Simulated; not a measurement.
# Single-point calculation, with input and output: Ca2Se3

System: Ca2Se3.
Method: RKS r2SCAN-d3bj/def2-TZVPP.

The geometry comes from this level: PBE-D4/def2-SVP.

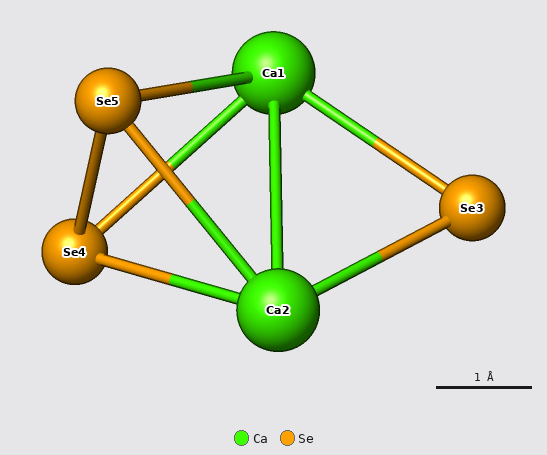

Fig. 1: The structure (ball-and-stick view, seen at a tilt; atoms are numbered from 1 in the order of the input). Sticks mark near contacts. Bond lengths as drawn: Ca–Ca 3.29 Å, Ca–Se 2.66 to 2.84 Å and Se–Se 2.45 Å.

### The input
```yaml
crystal:
  periodic: [false, false, false]
  atoms:
    - {symbol: Ca, position_ang: [-0.773187, 1.112194, 1.004171]}
    - {symbol: Ca, position_ang: [0.151842, -0.970689, -1.370170]}
    - {symbol: Se, position_ang: [-2.076600, 0.472183, -1.223213]}
    - {symbol: Se, position_ang: [0.791683, -1.227327, 1.385012]}
    - {symbol: Se, position_ang: [1.906262, 0.613639, 0.204201]}
basis:
  gaussian: {orbitals: def2-TZVPP}
hamiltonian: {xc: {name: r2SCAN}, dispersion: d3bj}
```

Command:
```bash
dft run in.yaml --threads 4 --pin off --events-out ev --progress --plain --max-ram 4787MiB
```

### The program's output
```
Warning: the engine holds no damping parameters fitted to this dispersion correction and functional, so the run takes those fitted to r2scan beside the three-body term, which d3bj leaves out (hamiltonian.dispersion, under Limitations)
Functional definition: r2SCAN
  name "r2SCAN"
  cite "Furness, Kaplan, Ning, Perdew & Sun, J. Phys. Chem. Lett. 11, 8208 (2020) doi:10.1021/acs.jpclett.0c02405"
  cite "Furness, Kaplan, Ning, Perdew & Sun, J. Phys. Chem. Lett. 11, 9248 (2020) doi:10.1021/acs.jpclett.0c03077"
  parent r2scan
  parameter k0 = 0.174
  parameter k1 = 0.065
  parameter a1 = 4.9479
  exchange = r2scan_x(k0 = k0, k1 = k1, a1 = a1)
  correlation = r2scan_c
1895 factors; their error is unknown
mean field evaluation 1: about -232925.5082 eV, gradient 3.5e1 eV
mean field evaluation 2: about -232901.3347 eV, gradient 8.7e1 eV
mean field evaluation 4: about -232929.5288 eV, gradient 9.9e0 eV
mean field evaluation 8: about -232929.7708 eV, gradient 5.4e-2 eV
mean field evaluation 16: about -232929.6033 eV, gradient 7.6e-5 eV
mean field -232929.60328388 eV, -8560.0050353270 hartree, gradient 2.5e-5 eV, S^2 0.000000; 0 other end points of the search recorded, 0 dependent functions left out
reference -232929.60330458 eV, -8560.0050360877 hartree; 71, 71 occupied and 145, 145 virtual orbitals, 1895 factors
Total energy: -232929.68105924 eV, -8560.0078935184 hartree
```

### Key numbers

- outcome: converged
- total energy: −232929.6811 eV
- mean-field energy: −232929.6033 eV
- dispersion energy: −0.0778 eV
- SCF solution under orbital rotations: stable
- hardware: 4 threads of AMD EPYC, 23 GiB of memory available, shared host
- wall time: 6 s (CPU time 22 s)
- peak memory: 0.49 GiB

The program warns: the dispersion correction has no parameters fitted for this combination and takes those fitted for r2SCAN with other terms.
